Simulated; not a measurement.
# SiPN (triplet): PBE, BLYP, r2SCAN, B97M-V, PBE0, B3LYP over vertical spin and charge gaps, def2-QZVPP

How well do these functionals follow the top wave-function level for SiPN (triplet) over vertical spin and charge gaps?

Computed with an electronic-structure code, Gaussian basis. Level: def2-QZVPP, all electrons in the functionals.

The runs, in order: PBE, BLYP, r2SCAN, B97M-V, PBE0, B3LYP, at charge 0, triplet; charge 0, singlet; charge 0, quintet; charge 1, doublet; charge 1, quartet.

2 further runs of the same task are left out: 2 set aside as unsound or not needed.

## 1. The geometry

The geometry is a PBE0/def2-TZVP stationary point (not a proven minimum).

3 atoms, charge 0, spin multiplicity 3.

Atoms are counted from 1 here; the program's logs count them from 0.

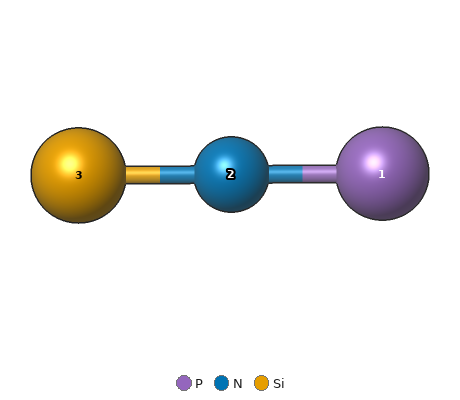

The geometry (phosphorus purple, nitrogen blue, silicon amber); atoms are numbered from 1 in the order of the file.

No dispersion term is added; B97M-V holds VV10 nonlocal correlation. B3LYP takes the VWN-RPA correlation.

The geometry shown and the zero of energy belong to the point charge 0, triplet. The yardstick, UCCSD(T), and other wave-function levels (R restricted, U unrestricted, valence and pair active spaces) come from earlier runs.

## 2. PBE, charge 0, triplet

File in.yaml:

```yaml
crystal:
  periodic: [false, false, false]
  atoms:
    - {symbol: P, position_ang: [0.000000, 0.000000, -1.596600]}
    - {symbol: N, position_ang: [0.000000, 0.000000, -0.006400]}
    - {symbol: Si, position_ang: [0.000000, 0.000000, 1.603000]}
basis:
  gaussian: {orbitals: "def2-QZVPP.json"}
magnetization: {spin_polarized: true, initial_magnetization: 2}
hamiltonian: {xc: {name: PBE}}
output: {orbitals: {seedname: orbitals}}
```

Run with:

```console
$ dft run in.yaml --threads 1 --pin off --events-out ev --progress --plain --max-ram 2393MiB
```

The log of the run, cut to the lines that bear on the results:

```text
Functional definition: PBE
  name "PBE"
  cite "Perdew, Burke & Ernzerhof, Phys. Rev. Lett. 77, 3865 (1996) doi:10.1103/PhysRevLett.77.3865"
  parent pbe
[...]
866 factors; their error is unknown
[...]
mean field -18646.84584180 eV, -685.2589454002 hartree, gradient 1.8e-5 eV, S^2 2.017763; 0 other end points of the search recorded, 0 dependent functions left out
reference -18646.84587818 eV, -685.2589467371 hartree; 19, 17 occupied and 178, 180 virtual orbitals, 866 factors
Total energy: -18646.84587818 eV, -685.2589467371 hartree
```

Wall time 3.6 s (1 thread of Intel Xeon Platinum 8488C, shared host); peak memory 0.26 GiB.

From the report: ⟨S²⟩ of the determinant 2.018 (pure triplet: 2.00).

## 3. PBE, charge 0, singlet

Edit in.yaml of step 2 so:

```diff
@@ -8,3 +8,3 @@
   gaussian: {orbitals: "def2-QZVPP.json"}
-magnetization: {spin_polarized: true, initial_magnetization: 2}
+magnetization: {spin_polarized: true, initial_magnetization: 0}
 hamiltonian: {xc: {name: PBE}}
```

The command is unchanged.

The log of the run, cut to the lines that bear on the results:

```text
Functional definition: PBE
  name "PBE"
  cite "Perdew, Burke & Ernzerhof, Phys. Rev. Lett. 77, 3865 (1996) doi:10.1103/PhysRevLett.77.3865"
  parent pbe
[...]
866 factors; their error is unknown
[...]
mean field -18646.63983393 eV, -685.2513747505 hartree, gradient 2.5e-5 eV, S^2 1.013429; 7 other end points of the search recorded, 0 dependent functions left out
reference -18646.63986856 eV, -685.2513760231 hartree; 18, 18 occupied and 179, 179 virtual orbitals, 866 factors
Total energy: -18646.63986856 eV, -685.2513760231 hartree
```

Run time: 25 s. Hardware: 1 thread of Intel Xeon Platinum 8488C, shared host; peak memory 0.48 GiB.

From the report: ⟨S²⟩ of the determinant 1.013 (pure singlet: 0.00). The determinant is far from a pure spin state, so its energy mixes those of several spin states (harmless only where they are near-degenerate, as at dissociation).

From charge 0, triplet: +0.206 eV.

## 4. PBE, charge 0, quintet

Edit in.yaml of step 3 so:

```diff
@@ -8,3 +8,3 @@
   gaussian: {orbitals: "def2-QZVPP.json"}
-magnetization: {spin_polarized: true, initial_magnetization: 0}
+magnetization: {spin_polarized: true, initial_magnetization: 4}
 hamiltonian: {xc: {name: PBE}}
```

The command is unchanged.

The log of the run, cut to the lines that bear on the results:

```text
Functional definition: PBE
  name "PBE"
  cite "Perdew, Burke & Ernzerhof, Phys. Rev. Lett. 77, 3865 (1996) doi:10.1103/PhysRevLett.77.3865"
  parent pbe
[...]
866 factors; their error is unknown
[...]
mean field -18642.58711362 eV, -685.1024400260 hartree, gradient 6.5e-5 eV, S^2 6.015902; 8 other end points of the search recorded, 0 dependent functions left out
reference -18642.58715017 eV, -685.1024413695 hartree; 20, 16 occupied and 177, 181 virtual orbitals, 866 factors
Total energy: -18642.58715017 eV, -685.1024413695 hartree
```

Run time: 28 s. Hardware: 1 thread of Intel Xeon Platinum 8488C, shared host; peak memory 0.47 GiB.

From the report: ⟨S²⟩ of the determinant 6.016 (pure quintet: 6.00).

From charge 0, triplet: +4.259 eV.

## 5. PBE, charge 1, doublet

Edit in.yaml of step 4 so:

```diff
@@ -8,3 +8,4 @@
   gaussian: {orbitals: "def2-QZVPP.json"}
-magnetization: {spin_polarized: true, initial_magnetization: 4}
+total_charge: 1
+magnetization: {spin_polarized: true, initial_magnetization: 1}
 hamiltonian: {xc: {name: PBE}}
```

Same command.

The log of the run, cut to the lines that bear on the results:

```text
Functional definition: PBE
  name "PBE"
  cite "Perdew, Burke & Ernzerhof, Phys. Rev. Lett. 77, 3865 (1996) doi:10.1103/PhysRevLett.77.3865"
  parent pbe
[...]
866 factors; their error is unknown
[...]
mean field -18639.05214979 eV, -684.9725325016 hartree, gradient 2.7e-5 eV, S^2 0.757141; 1 other end points of the search recorded, 0 dependent functions left out
reference -18639.05218876 eV, -684.9725339337 hartree; 18, 17 occupied and 179, 180 virtual orbitals, 866 factors
Total energy: -18639.05218876 eV, -684.9725339337 hartree
```

Wall time 9 s (1 thread of Intel Xeon Platinum 8488C, shared host); peak memory 0.39 GiB.

From the report: ⟨S²⟩ of the determinant 0.757 (pure doublet: 0.75).

From charge 0, triplet: +7.794 eV.

## 6. PBE, charge 1, quartet

Edit in.yaml of step 5 so:

```diff
@@ -9,3 +9,3 @@
 total_charge: 1
-magnetization: {spin_polarized: true, initial_magnetization: 1}
+magnetization: {spin_polarized: true, initial_magnetization: 3}
 hamiltonian: {xc: {name: PBE}}
```

Launched as before.

The log of the run, cut to the lines that bear on the results:

```text
Functional definition: PBE
  name "PBE"
  cite "Perdew, Burke & Ernzerhof, Phys. Rev. Lett. 77, 3865 (1996) doi:10.1103/PhysRevLett.77.3865"
  parent pbe
[...]
866 factors; their error is unknown
[...]
mean field -18636.51843357 eV, -684.8794201477 hartree, gradient 2.9e-5 eV, S^2 3.780620; 3 other end points of the search recorded, 0 dependent functions left out
reference -18636.51847793 eV, -684.8794217779 hartree; 19, 16 occupied and 178, 181 virtual orbitals, 866 factors
Total energy: -18636.51847793 eV, -684.8794217779 hartree
```

Wall time 13 s (1 thread of Intel Xeon Platinum 8488C, shared host); peak memory 0.4 GiB.

From the report: ⟨S²⟩ of the determinant 3.781 (pure quartet: 3.75).

From charge 0, triplet: +10.327 eV.

## 7. BLYP, charge 0, triplet

Edit in.yaml of step 6 so:

```diff
@@ -8,5 +8,3 @@
   gaussian: {orbitals: "def2-QZVPP.json"}
-total_charge: 1
-magnetization: {spin_polarized: true, initial_magnetization: 3}
-hamiltonian: {xc: {name: PBE}}
-output: {orbitals: {seedname: orbitals}}
+magnetization: {spin_polarized: true, initial_magnetization: 2}
+hamiltonian: {xc: {name: BLYP}}
```

The command is unchanged.

The log of the run, cut to the lines that bear on the results:

```text
Functional definition: BLYP
  name "BLYP"
  cite "Becke, Phys. Rev. A 38, 3098 (1988) doi:10.1103/PhysRevA.38.3098"
  cite "Lee, Yang & Parr, Phys. Rev. B 37, 785 (1988) doi:10.1103/PhysRevB.37.785"
[...]
866 factors; their error is unknown
[...]
mean field -18656.89388470 eV, -685.6282041660 hartree, gradient 3.2e-5 eV, S^2 2.012242; 0 other end points of the search recorded, 0 dependent functions left out
reference -18656.89415487 eV, -685.6282140943 hartree; 19, 17 occupied and 178, 180 virtual orbitals, 866 factors
Total energy: -18656.89415487 eV, -685.6282140943 hartree
```

Wall time 4.1 s (1 thread of Intel Xeon Platinum 8488C, shared host); peak memory 0.26 GiB.

From the report: ⟨S²⟩ of the determinant 2.012 (pure triplet: 2.00).

## 8. BLYP, charge 0, singlet

Edit in.yaml of step 7 so:

```diff
@@ -8,3 +8,3 @@
   gaussian: {orbitals: "def2-QZVPP.json"}
-magnetization: {spin_polarized: true, initial_magnetization: 2}
+magnetization: {spin_polarized: true, initial_magnetization: 0}
 hamiltonian: {xc: {name: BLYP}}
```

Same command.

The log of the run, cut to the lines that bear on the results:

```text
Functional definition: BLYP
  name "BLYP"
  cite "Becke, Phys. Rev. A 38, 3098 (1988) doi:10.1103/PhysRevA.38.3098"
  cite "Lee, Yang & Parr, Phys. Rev. B 37, 785 (1988) doi:10.1103/PhysRevB.37.785"
[...]
866 factors; their error is unknown
[...]
mean field -18656.72893483 eV, -685.6221423698 hartree, gradient 2.1e-5 eV, S^2 1.010217; 7 other end points of the search recorded, 0 dependent functions left out
reference -18656.72920306 eV, -685.6221522274 hartree; 18, 18 occupied and 179, 179 virtual orbitals, 866 factors
Total energy: -18656.72920306 eV, -685.6221522274 hartree
```

It took 36 s on 1 thread of Intel Xeon Platinum 8488C, shared host; peak memory 0.52 GiB.

From the report: ⟨S²⟩ of the determinant 1.010 (pure singlet: 0.00). The determinant is far from a pure spin state, so its energy mixes those of several spin states (harmless only where they are near-degenerate, as at dissociation).

From charge 0, triplet: +0.165 eV.

## 9. BLYP, charge 0, quintet

Edit in.yaml of step 8 so:

```diff
@@ -8,3 +8,3 @@
   gaussian: {orbitals: "def2-QZVPP.json"}
-magnetization: {spin_polarized: true, initial_magnetization: 0}
+magnetization: {spin_polarized: true, initial_magnetization: 4}
 hamiltonian: {xc: {name: BLYP}}
```

Launched as before.

The log of the run, cut to the lines that bear on the results:

```text
Functional definition: BLYP
  name "BLYP"
  cite "Becke, Phys. Rev. A 38, 3098 (1988) doi:10.1103/PhysRevA.38.3098"
  cite "Lee, Yang & Parr, Phys. Rev. B 37, 785 (1988) doi:10.1103/PhysRevB.37.785"
[...]
866 factors; their error is unknown
[...]
mean field -18652.41287513 eV, -685.4635301014 hartree, gradient 7.1e-6 eV, S^2 6.010742; 10 other end points of the search recorded, 0 dependent functions left out
reference -18652.41313349 eV, -685.4635395960 hartree; 20, 16 occupied and 177, 181 virtual orbitals, 866 factors
Total energy: -18652.41313349 eV, -685.4635395960 hartree
```

Wall time 24 s (1 thread of Intel Xeon Platinum 8488C, shared host); peak memory 0.48 GiB.

From the report: ⟨S²⟩ of the determinant 6.011 (pure quintet: 6.00).

From charge 0, triplet: +4.481 eV.

## 10. BLYP, charge 1, doublet

Edit in.yaml of step 9 so:

```diff
@@ -8,3 +8,4 @@
   gaussian: {orbitals: "def2-QZVPP.json"}
-magnetization: {spin_polarized: true, initial_magnetization: 4}
+total_charge: 1
+magnetization: {spin_polarized: true, initial_magnetization: 1}
 hamiltonian: {xc: {name: BLYP}}
```

Same command.

The log of the run, cut to the lines that bear on the results:

```text
Functional definition: BLYP
  name "BLYP"
  cite "Becke, Phys. Rev. A 38, 3098 (1988) doi:10.1103/PhysRevA.38.3098"
  cite "Lee, Yang & Parr, Phys. Rev. B 37, 785 (1988) doi:10.1103/PhysRevB.37.785"
[...]
866 factors; their error is unknown
[...]
mean field -18649.35528152 eV, -685.3511656087 hartree, gradient 2.2e-5 eV, S^2 0.755253; 1 other end points of the search recorded, 0 dependent functions left out
reference -18649.35556428 eV, -685.3511760000 hartree; 18, 17 occupied and 179, 180 virtual orbitals, 866 factors
Total energy: -18649.35556428 eV, -685.3511760000 hartree
```

Run time: 7 s. Hardware: 1 thread of Intel Xeon Platinum 8488C, shared host; peak memory 0.39 GiB.

From the report: ⟨S²⟩ of the determinant 0.755 (pure doublet: 0.75).

From charge 0, triplet: +7.539 eV.

## 11. BLYP, charge 1, quartet

Edit in.yaml of step 10 so:

```diff
@@ -9,3 +9,3 @@
 total_charge: 1
-magnetization: {spin_polarized: true, initial_magnetization: 1}
+magnetization: {spin_polarized: true, initial_magnetization: 3}
 hamiltonian: {xc: {name: BLYP}}
```

Same command.

The log of the run, cut to the lines that bear on the results:

```text
Functional definition: BLYP
  name "BLYP"
  cite "Becke, Phys. Rev. A 38, 3098 (1988) doi:10.1103/PhysRevA.38.3098"
  cite "Lee, Yang & Parr, Phys. Rev. B 37, 785 (1988) doi:10.1103/PhysRevB.37.785"
[...]
866 factors; their error is unknown
[...]
mean field -18646.58206718 eV, -685.2492518616 hartree, gradient 5.9e-5 eV, S^2 3.770144; 3 other end points of the search recorded, 0 dependent functions left out
reference -18646.58235393 eV, -685.2492623993 hartree; 19, 16 occupied and 178, 181 virtual orbitals, 866 factors
Total energy: -18646.58235393 eV, -685.2492623993 hartree
```

It took 16 s on 1 thread of Intel Xeon Platinum 8488C, shared host; peak memory 0.4 GiB.

From the report: ⟨S²⟩ of the determinant 3.770 (pure quartet: 3.75).

From charge 0, triplet: +10.312 eV.

## 12. r2SCAN, charge 0, triplet

Edit in.yaml of step 11 so:

```diff
@@ -8,4 +8,3 @@
   gaussian: {orbitals: "def2-QZVPP.json"}
-total_charge: 1
-magnetization: {spin_polarized: true, initial_magnetization: 3}
-hamiltonian: {xc: {name: BLYP}}
+magnetization: {spin_polarized: true, initial_magnetization: 2}
+hamiltonian: {xc: {name: r2SCAN}}
```

Launched as before.

The log of the run, cut to the lines that bear on the results:

```text
Functional definition: r2SCAN
  name "r2SCAN"
  cite "Furness, Kaplan, Ning, Perdew & Sun, J. Phys. Chem. Lett. 11, 8208 (2020) doi:10.1021/acs.jpclett.0c02405"
  cite "Furness, Kaplan, Ning, Perdew & Sun, J. Phys. Chem. Lett. 11, 9248 (2020) doi:10.1021/acs.jpclett.0c03077"
  parent r2scan
[...]
866 factors; their error is unknown
[...]
mean field -18654.37124812 eV, -685.5354989813 hartree, gradient 6.4e-5 eV, S^2 2.041208; 0 other end points of the search recorded, 0 dependent functions left out
reference -18654.37126348 eV, -685.5354995458 hartree; 19, 17 occupied and 178, 180 virtual orbitals, 866 factors
Total energy: -18654.37126348 eV, -685.5354995458 hartree
```

Run time: 8.5 s. Hardware: 1 thread of Intel Xeon Platinum 8488C, shared host; peak memory 0.3 GiB.

From the report: ⟨S²⟩ of the determinant 2.041 (pure triplet: 2.00).

## 13. r2SCAN, charge 0, singlet

Edit in.yaml of step 12 so:

```diff
@@ -8,3 +8,3 @@
   gaussian: {orbitals: "def2-QZVPP.json"}
-magnetization: {spin_polarized: true, initial_magnetization: 2}
+magnetization: {spin_polarized: true, initial_magnetization: 0}
 hamiltonian: {xc: {name: r2SCAN}}
```

Same command.

The log of the run, cut to the lines that bear on the results:

```text
Functional definition: r2SCAN
  name "r2SCAN"
  cite "Furness, Kaplan, Ning, Perdew & Sun, J. Phys. Chem. Lett. 11, 8208 (2020) doi:10.1021/acs.jpclett.0c02405"
  cite "Furness, Kaplan, Ning, Perdew & Sun, J. Phys. Chem. Lett. 11, 9248 (2020) doi:10.1021/acs.jpclett.0c03077"
  parent r2scan
[...]
866 factors; their error is unknown
[...]
mean field -18654.17628678 eV, -685.5283342844 hartree, gradient 2.5e-5 eV, S^2 1.035320; 8 other end points of the search recorded, 0 dependent functions left out
reference -18654.17630202 eV, -685.5283348443 hartree; 18, 18 occupied and 179, 179 virtual orbitals, 866 factors
Total energy: -18654.17630202 eV, -685.5283348443 hartree
```

It took 50 s on 1 thread of Intel Xeon Platinum 8488C, shared host; peak memory 0.55 GiB.

From the report: ⟨S²⟩ of the determinant 1.035 (pure singlet: 0.00). The determinant is far from a pure spin state, so its energy mixes those of several spin states (harmless only where they are near-degenerate, as at dissociation).

From charge 0, triplet: +0.195 eV.

## 14. r2SCAN, charge 0, quintet

Edit in.yaml of step 13 so:

```diff
@@ -8,3 +8,3 @@
   gaussian: {orbitals: "def2-QZVPP.json"}
-magnetization: {spin_polarized: true, initial_magnetization: 0}
+magnetization: {spin_polarized: true, initial_magnetization: 4}
 hamiltonian: {xc: {name: r2SCAN}}
```

Same command.

The log of the run, cut to the lines that bear on the results:

```text
Functional definition: r2SCAN
  name "r2SCAN"
  cite "Furness, Kaplan, Ning, Perdew & Sun, J. Phys. Chem. Lett. 11, 8208 (2020) doi:10.1021/acs.jpclett.0c02405"
  cite "Furness, Kaplan, Ning, Perdew & Sun, J. Phys. Chem. Lett. 11, 9248 (2020) doi:10.1021/acs.jpclett.0c03077"
  parent r2scan
[...]
866 factors; their error is unknown
[...]
mean field -18650.31750931 eV, -685.3865268279 hartree, gradient 4.0e-5 eV, S^2 6.037673; 4 other end points of the search recorded, 0 dependent functions left out
reference -18650.31752497 eV, -685.3865274033 hartree; 20, 16 occupied and 177, 181 virtual orbitals, 866 factors
Total energy: -18650.31752497 eV, -685.3865274033 hartree
```

Wall time 23 s (1 thread of Intel Xeon Platinum 8488C, shared host); peak memory 0.47 GiB.

From the report: ⟨S²⟩ of the determinant 6.038 (pure quintet: 6.00).

From charge 0, triplet: +4.054 eV.

## 15. r2SCAN, charge 1, doublet

Edit in.yaml of step 14 so:

```diff
@@ -8,3 +8,4 @@
   gaussian: {orbitals: "def2-QZVPP.json"}
-magnetization: {spin_polarized: true, initial_magnetization: 4}
+total_charge: 1
+magnetization: {spin_polarized: true, initial_magnetization: 1}
 hamiltonian: {xc: {name: r2SCAN}}
```

Launched as before.

The log of the run, cut to the lines that bear on the results:

```text
Functional definition: r2SCAN
  name "r2SCAN"
  cite "Furness, Kaplan, Ning, Perdew & Sun, J. Phys. Chem. Lett. 11, 8208 (2020) doi:10.1021/acs.jpclett.0c02405"
  cite "Furness, Kaplan, Ning, Perdew & Sun, J. Phys. Chem. Lett. 11, 9248 (2020) doi:10.1021/acs.jpclett.0c03077"
  parent r2scan
[...]
866 factors; their error is unknown
[...]
mean field -18646.43364536 eV, -685.2437974605 hartree, gradient 4.8e-5 eV, S^2 0.765133; 1 other end points of the search recorded, 0 dependent functions left out
reference -18646.43366053 eV, -685.2437980177 hartree; 18, 17 occupied and 179, 180 virtual orbitals, 866 factors
Total energy: -18646.43366053 eV, -685.2437980177 hartree
```

Run time: 14 s. Hardware: 1 thread of Intel Xeon Platinum 8488C, shared host; peak memory 0.44 GiB.

From the report: ⟨S²⟩ of the determinant 0.765 (pure doublet: 0.75).

From charge 0, triplet: +7.938 eV.

## 16. r2SCAN, charge 1, quartet

Edit in.yaml of step 15 so:

```diff
@@ -9,3 +9,3 @@
 total_charge: 1
-magnetization: {spin_polarized: true, initial_magnetization: 1}
+magnetization: {spin_polarized: true, initial_magnetization: 3}
 hamiltonian: {xc: {name: r2SCAN}}
```

Same command.

The log of the run, cut to the lines that bear on the results:

```text
Functional definition: r2SCAN
  name "r2SCAN"
  cite "Furness, Kaplan, Ning, Perdew & Sun, J. Phys. Chem. Lett. 11, 8208 (2020) doi:10.1021/acs.jpclett.0c02405"
  cite "Furness, Kaplan, Ning, Perdew & Sun, J. Phys. Chem. Lett. 11, 9248 (2020) doi:10.1021/acs.jpclett.0c03077"
  parent r2scan
[...]
866 factors; their error is unknown
[...]
mean field -18644.11680123 eV, -685.1586550088 hartree, gradient 1.8e-5 eV, S^2 3.820784; 0 other end points of the search recorded, 0 dependent functions left out
reference -18644.11681861 eV, -685.1586556477 hartree; 19, 16 occupied and 178, 181 virtual orbitals, 866 factors
Total energy: -18644.11681861 eV, -685.1586556477 hartree
```

Wall time 13 s (1 thread of Intel Xeon Platinum 8488C, shared host); peak memory 0.44 GiB.

From the report: ⟨S²⟩ of the determinant 3.821 (pure quartet: 3.75).

From charge 0, triplet: +10.254 eV.

## 17. B97M-V, charge 0, triplet

Edit in.yaml of step 16 so:

```diff
@@ -8,4 +8,3 @@
   gaussian: {orbitals: "def2-QZVPP.json"}
-total_charge: 1
-magnetization: {spin_polarized: true, initial_magnetization: 3}
-hamiltonian: {xc: {name: r2SCAN}}
+magnetization: {spin_polarized: true, initial_magnetization: 2}
+hamiltonian: {xc: {name: B97M-V}}
```

Same command.

The log of the run, cut to the lines that bear on the results:

```text
Functional definition: B97M-V
  name "B97M-V"
  cite "Mardirossian & Head-Gordon, J. Chem. Phys. 142, 074111 (2015) doi:10.1063/1.4907719"
  cite "Becke, J. Chem. Phys. 107, 8554 (1997) doi:10.1063/1.475007"
  cite "Vydrov & Van Voorhis, J. Chem. Phys. 133, 244103 (2010) doi:10.1063/1.3521275"
  # Of w^i u^j: cxij and so on, Table III.
[...]
  gx(w, u) = cx00 + cx01*u + cx02*u^2 + (cx10 + cx11*u)*w
[...]
  gos(w, u) = cos00 + cos01*u + cos03*u^3 + cos10*w + cos32*w^3*u^2
[...]
      + integral(e_c_pw_mod_opposite_spin*gos(b97_w_opposite, b97_u_opposite)) + vv10(b, c)
866 factors; their error is unknown
[...]
mean field -18651.83423774 eV, -685.4422655697 hartree, gradient 4.1e-5 eV, S^2 2.029201; 0 other end points of the search recorded, 0 dependent functions left out
reference -18651.83428972 eV, -685.4422674798 hartree; 19, 17 occupied and 178, 180 virtual orbitals, 866 factors
Total energy: -18651.83428972 eV, -685.4422674798 hartree
```

Run time: 12 s. Hardware: 1 thread of Intel Xeon Platinum 8488C, shared host; peak memory 0.35 GiB.

From the report: ⟨S²⟩ of the determinant 2.029 (pure triplet: 2.00).

## 18. B97M-V, charge 0, singlet

Edit in.yaml of step 17 so:

```diff
@@ -8,3 +8,3 @@
   gaussian: {orbitals: "def2-QZVPP.json"}
-magnetization: {spin_polarized: true, initial_magnetization: 2}
+magnetization: {spin_polarized: true, initial_magnetization: 0}
 hamiltonian: {xc: {name: B97M-V}}
```

Same command.

The log of the run, cut to the lines that bear on the results:

```text
Functional definition: B97M-V
  name "B97M-V"
  cite "Mardirossian & Head-Gordon, J. Chem. Phys. 142, 074111 (2015) doi:10.1063/1.4907719"
  cite "Becke, J. Chem. Phys. 107, 8554 (1997) doi:10.1063/1.475007"
  cite "Vydrov & Van Voorhis, J. Chem. Phys. 133, 244103 (2010) doi:10.1063/1.3521275"
  # Of w^i u^j: cxij and so on, Table III.
[...]
  gx(w, u) = cx00 + cx01*u + cx02*u^2 + (cx10 + cx11*u)*w
[...]
  gos(w, u) = cos00 + cos01*u + cos03*u^3 + cos10*w + cos32*w^3*u^2
[...]
      + integral(e_c_pw_mod_opposite_spin*gos(b97_w_opposite, b97_u_opposite)) + vv10(b, c)
866 factors; their error is unknown
[...]
mean field -18651.56713549 eV, -685.4324497431 hartree, gradient 5.0e-5 eV, S^2 1.017593; 7 other end points of the search recorded, 0 dependent functions left out
reference -18651.56718541 eV, -685.4324515775 hartree; 18, 18 occupied and 179, 179 virtual orbitals, 866 factors
Total energy: -18651.56718541 eV, -685.4324515775 hartree
```

Run time: 53 s. Hardware: 1 thread of Intel Xeon Platinum 8488C, shared host; peak memory 0.6 GiB.

From the report: ⟨S²⟩ of the determinant 1.018 (pure singlet: 0.00). The determinant is far from a pure spin state, so its energy mixes those of several spin states (harmless only where they are near-degenerate, as at dissociation).

From charge 0, triplet: +0.267 eV.

[end of part 1 of 2]
